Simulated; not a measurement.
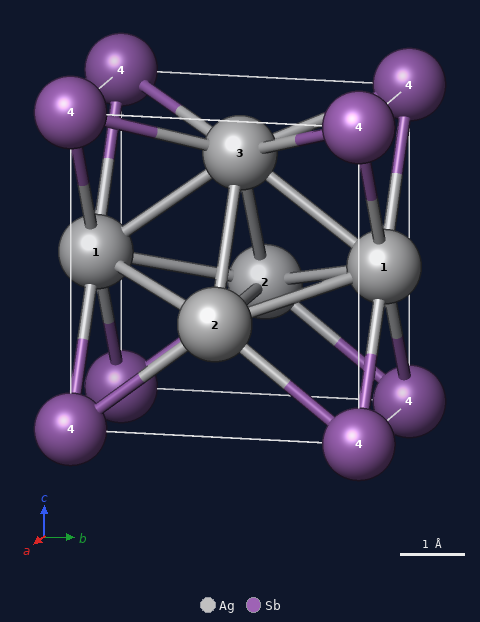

Fig. 1: The input geometry (ball-and-stick view of the cell of the calculation, seen slightly off an axis; atoms are numbered from 1 in the order of the input). An atom can appear more than once, as a periodic image.

**Run report: Ag₃Sb, single-point calculation**

Ag₃Sb (Pmm2, 4 atoms in the cell), computed with DFT r2SCAN, scalar-relativistic, plane waves, PAW, no spin polarisation.

The structure derives from an entry of the Crystallography Open Database. It belongs to a series of runs on one base structure; here: the same crystal in its conventional cell. Figures and captions count atoms from 1; the log counts them from 0 in places.

The input:
```yaml
crystal:
  lattice:
    - [3.3085350885, 0.0, 0.0]
    - [0.0, 4.6726043066, 0.0]
    - [0.0, 0.0, 5.0983525596]
  atoms:
    - { symbol: Ag, position: [0.5, 0.0, 0.493997126] }
    - { symbol: Ag, position: [0.0, 0.5, 0.3553356223] }
    - { symbol: Ag, position: [0.5, 0.5, 0.8296935098] }
    - { symbol: Sb, position: [0.0, 0.0, 0.0009737419] }
basis:
  ecutwfc: 500
kpoints:
  mp_grid: { grid: [16, 12, 10] }
hamiltonian:
  xc: r2scan
scf:
  occupations: { method: gaussian, width: 0.1 }
output:
  forces: true
  stress: true
  eigenvalues: true
```

Run on 1 thread of Intel Xeon @ 2.50GHz (Skylake/Cascade Lake), 16 GiB of memory available, shared host.

Launch command:
```bash
dft run input.yaml --threads 1 --pin off --max-ram 2560MiB --backend cpu --events-out ev --progress --plain --runs-dir out
```

Log:
```
Engine: dft, x86_64-unknown-linux-gnu
Pseudopotentials: kind: paw
Pseudopotential: Ag, paw, valence charge 19, recommended cutoff 500 eV (meta_gga), Ag.paw
Pseudopotential: Sb, paw, valence charge 15, recommended cutoff 500 eV (meta_gga), Sb.paw
Functional definition: r2SCAN
  parameter k0 = 0.174
  parameter k1 = 0.065
  parameter a1 = 4.9479
  exchange = r2scan_x(k0 = k0, k1 = k1, a1 = a1)
  correlation = r2scan_c
Crystal: 4 atoms, lattice volume = 78.818 Å³
Basis set: ecut = 500 eV, 1991 PW (Γ), exchange–correlation on 100×144×160 points (64 copies of the dense FFT grid, shifted against one another)
Bands: 44, of which v1, the nominal top of the filled ones, is band 36 counted from 1 (35 counted from 0)
Symmetry: 4 space group operations
Space group: Pmm2 (ITA 25), of the structure as read, at distance tolerance 4.3e-5 Å
k-points: 378 of 1920 (time reversal used)
Non-local potential: Ag, projectors of the file, l = 0: 3, l = 1: 2, l = 2: 2, l = 3: 1
Non-local potential: Sb, projectors of the file, l = 0: 2, l = 1: 2, l = 2: 2, l = 3: 2
PAW form: soft (Blöchl's): semilocal exchange-correlation on the pseudo side does not see the compensation charge
PAW frozen core: Ag, regenerated for the run's functional (the file was generated under x = pbe(κ = 0.804, μ = 0.2195149727645171), c = pbe(β = 0.06672455060314922))
PAW frozen core: Sb, regenerated for the run's functional (the file was generated under x = pbe(κ = 0.804, μ = 0.2195149727645171), c = pbe(β = 0.06672455060314922))
PAW one-centre angular grid: Ag, 590 points (default); XC on 160 Gauss nodes
PAW one-centre angular grid: Sb, 590 points (default); XC on 160 Gauss nodes
Initial density: superposition of atomic densities (neutral atoms: chi_scale 0, normalization atom), corrected by the library's trained network
Initial wavefunctions: pseudopotential atomic-orbital guess
Functional: x = r2scan, c = r2scan; τ floored in thin density (d = 2e-4 eV/Å³)
SCF iter   1: F=—  HF=-29310.503524 eV  |F-HF|=—  |Δ(HF+E_count)|=         —  Δρ=9.78e-3  dr2=7.09e-2  dr2_τ=2.48e-3  ethr=1.77e-3  ⟨swp⟩=6.9  Hψ=65502  notcnv=0  defer=172
preconditioner: auto → Kerker (q_TF=auto, 2.687 Å⁻¹)  [metal: Δε(μ)=0.014 eV  Ē_g=10.565 eV  σ=0.100 eV  W_gap=0.08  n_scr=28 (ndim 8)  ℏωp=25.8 eV  f_vac=0.000  D(μ)=1.16/eV (n_scr^D=4)]
SCF iter   2: F=—  HF=-29310.499200 eV  |F-HF|=—  |Δ(HF+E_count)|=   4.32e-3  Δρ=4.86e-3  dr2=1.30e-2  dr2_τ=1.53e-3  ethr=9.85e-5  ⟨swp⟩=2.3  Hψ=26501  notcnv=0  defer=331
SCF iter   3: F=—  HF=-29310.500292 eV  |F-HF|=—  |Δ(HF+E_count)|=   1.09e-3  Δρ=1.78e-3  dr2=2.14e-3  dr2_τ=7.13e-5  ethr=1.80e-5  ⟨swp⟩=1.9  Hψ=17188  notcnv=0  defer=331
SCF iter   4: F=—  HF=-29310.500751 eV  |F-HF|=—  |Δ(HF+E_count)|=   4.59e-4  Δρ=4.93e-4  dr2=2.64e-4  dr2_τ=6.29e-6  ethr=2.97e-6  ⟨swp⟩=2.0  Hψ=22865  notcnv=0  defer=331
SCF iter   5: F=—  HF=-29310.500836 eV  |F-HF|=—  |Δ(HF+E_count)|=   8.51e-5  Δρ=1.72e-4  dr2=2.88e-5  dr2_τ=1.13e-6  ethr=3.66e-7  ⟨swp⟩=2.0  Hψ=22872  notcnv=0  defer=331
SCF iter   6: F=—  HF=-29310.500819 eV  |F-HF|=—  |Δ(HF+E_count)|=   1.63e-5  Δρ=3.68e-5  dr2=1.24e-6  dr2_τ=6.08e-8  ethr=4.01e-8  ⟨swp⟩=2.0  Hψ=22876  notcnv=0  defer=331
SCF iter   7: F=—  HF=-29310.500820 eV  |F-HF|=—  |Δ(HF+E_count)|=   3.80e-7  Δρ=1.64e-5  dr2=2.98e-7  dr2_τ=1.23e-8  ethr=1.72e-9  ⟨swp⟩=2.0  Hψ=26540  notcnv=0  defer=331
SCF iter   8: F=-29310.500820 eV  HF=-29310.500820 eV  |F-HF|=2.50e-8  |Δ(HF+E_count)|=   9.84e-8  Δρ=8.05e-6  dr2=7.13e-8  dr2_τ=2.69e-9  ethr=1.39e-10  ⟨swp⟩=9.5  Hψ=72153  notcnv=0
SCF 1 converged in 8 iterations: F = -29310.500820 eV  dr2 = 7.13e-8
  greatest PAW one-centre occupation: 1.001 electrons in one spin orbital (limit 2), on the Ag atom at site 2 (counted from 0), in its partial waves of l = 1
```

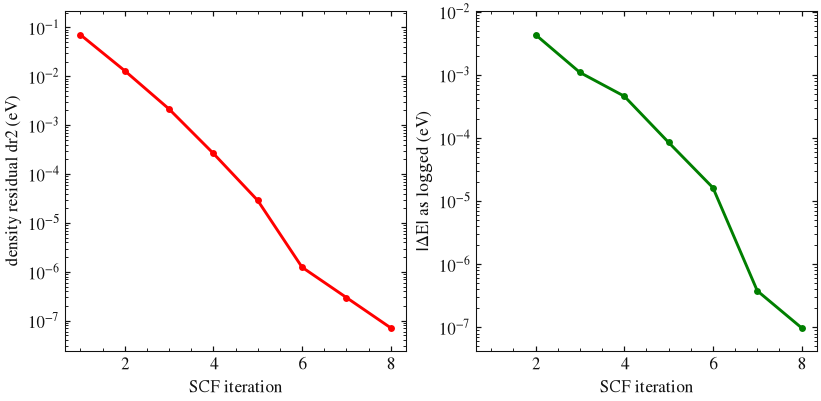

Fig. 2: Convergence of the self-consistent field: density residual dr2 and size of the energy change against the SCF iteration. The residual falls at every step.

```
SCF converged after 8 iterations
Free energy (F): -29310.500820 eV
Harris-Foulkes:  -29310.500820 eV  (|F-HF|=2.50e-8)
Internal energy: -29310.495008 eV  (E = F + TS)
E sigma→0 (E₀):  -29310.497914 eV
Entropy (-TS):   -0.005812 eV (-1.453 meV/atom)
Fermi energy:    15.348189 eV
--- Per-component energies (eV) ---
  E_band       = -986.888093
  E_kinetic    = 1789.985184
  E_local      = -8610.164045  (includes V_loc(G=0)·N_el)
  E_nonlocal   = 608.335721
  E_hartree    = 3920.957965
  E_xc         = -661.901769
  E_vxc        = -890.656783  (∫ρ·V_xc dr)
  E_paw        = -16370.124576  (= ΣΔE_a)
  E_vpaw       = -1790.120767  (= ΣTr[D̂ρ^β])
  E_aug_tail   = 0.000180  (compensation charges beyond the density's cutoff)
  E_vtau       = 63.808000  (kinetic-family band-sum trace: ∫τ·v_τ [+ j·A + Jᵃ·Aᵃ] dr)
  E_ewald      = -9986.561775
  E_core_change = -1.021895  (= ΣΔE_core)
  E_smearing   = -0.005812  (= −TS)
  E_closure    = -0.000000  (closes the sum)
  Σ components = -29310.500820   (vs F -29310.500820, Δ=0.00e0)
--- Forces (eV/Å), atoms counted from 1 ---
  atom   1  Ag     0.00000000     0.00000000    -0.00092883
  atom   2  Ag     0.00000000     0.00000000    -0.00304529
  atom   3  Ag     0.00000000     0.00000000    -0.00542572
  atom   4  Sb     0.00000000     0.00000000     0.00933813
  max |Σ_I F_I| component: 6.17e-5 eV/Å
--- Stress (GPa, compression-positive) ---
       -0.203916       0.000000       0.000000
        0.000000       0.289985       0.000000
        0.000000       0.000000       0.220688
  P = ⅓ Tr σ = 0.1023 GPa (1.023 kbar)
--- Band table (eV; the first three rows and the last of 378) ---
  k-point 0: bands = ["-79.5408", "-79.5306", "-79.4006", "-42.2159", "-42.1916", "-42.1453", "-42.1419", "-42.1386", "-42.1308", "-42.0325", "-42.0145", "-41.9761", "-14.8306", "-14.7612", "-14.7431", "-14.7195", "-14.7175", "3.4265", "8.8530", "9.1808", "9.2712", "9.3757", "9.8189", "9.9355", "10.2899", "10.5530", "10.6378", "10.6906", "10.7081", "10.8178", "11.0865", "11.6560", "11.7235", "12.6000", "12.6286", "13.4446", "16.4085", "17.7804", "20.2210", "20.5201", "22.5335", "23.0713", "23.7365", "25.7336"]
  k-point 1: bands = ["-79.5408", "-79.5306", "-79.4006", "-42.2158", "-42.1915", "-42.1447", "-42.1418", "-42.1386", "-42.1308", "-42.0325", "-42.0153", "-41.9761", "-14.8306", "-14.7611", "-14.7431", "-14.7194", "-14.7175", "3.4611", "8.8693", "9.1956", "9.2064", "9.4078", "9.8233", "9.9658", "10.2102", "10.5079", "10.6283", "10.6626", "10.7012", "10.8147", "11.0132", "11.6074", "11.7254", "12.1618", "12.7801", "14.1054", "16.4347", "17.8595", "19.8176", "20.1843", "22.9781", "23.5364", "23.8094", "25.5572"]
  k-point 2: bands = ["-79.5408", "-79.5306", "-79.4006", "-42.2157", "-42.1913", "-42.1429", "-42.1415", "-42.1388", "-42.1309", "-42.0325", "-42.0173", "-41.9763", "-14.8305", "-14.7609", "-14.7431", "-14.7192", "-14.7175", "3.5564", "8.8345", "9.0804", "9.2396", "9.4792", "9.8352", "10.0473", "10.0530", "10.3623", "10.6043", "10.6045", "10.6830", "10.8080", "10.9054", "11.4721", "11.6688", "11.7301", "13.2122", "14.9987", "16.6163", "18.0759", "19.0054", "19.7036", "23.3039", "24.5007", "24.5368", "25.0557"]
  k-point 377: bands = ["-79.5391", "-79.5307", "-79.4001", "-42.2194", "-42.1709", "-42.1673", "-42.1587", "-42.1584", "-42.1121", "-42.0386", "-42.0181", "-41.9846", "-14.7915", "-14.7732", "-14.7375", "-14.7153", "-14.7114", "5.6951", "8.9042", "9.0429", "9.3563", "9.5974", "9.8597", "10.1868", "10.2986", "10.5831", "10.6825", "10.8989", "11.1627", "11.2079", "11.3478", "11.4209", "11.5447", "11.6463", "12.9449", "13.2371", "15.2737", "16.7029", "16.7278", "17.5273", "22.7669", "24.3123", "25.5733", "26.6587"]
```

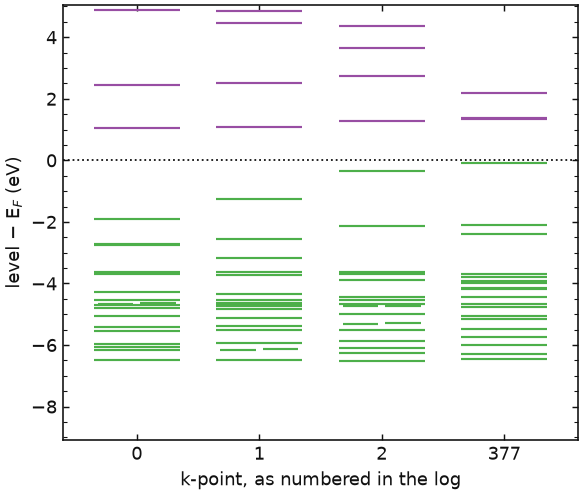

Fig. 3: Kohn–Sham levels near the Fermi level (dotted) at the few k-points that the log prints; levels within 0.02 eV of each other stand side by side. The system is metallic on the full mesh.

Key numbers:

```tsv
quantity	value
outcome	converged
space group (tolerance 0.01 Å)	Pmm2 (25)
electrons treated	72
free energy	−29310.5008 eV
Fermi energy	15.348 eV
gap on the k-point mesh	none (metallic)
pressure	0.10 GPa
largest force (length of the vector)	0.009 eV/Å
wall time	3.4 min
peak memory	1.4 GiB
```
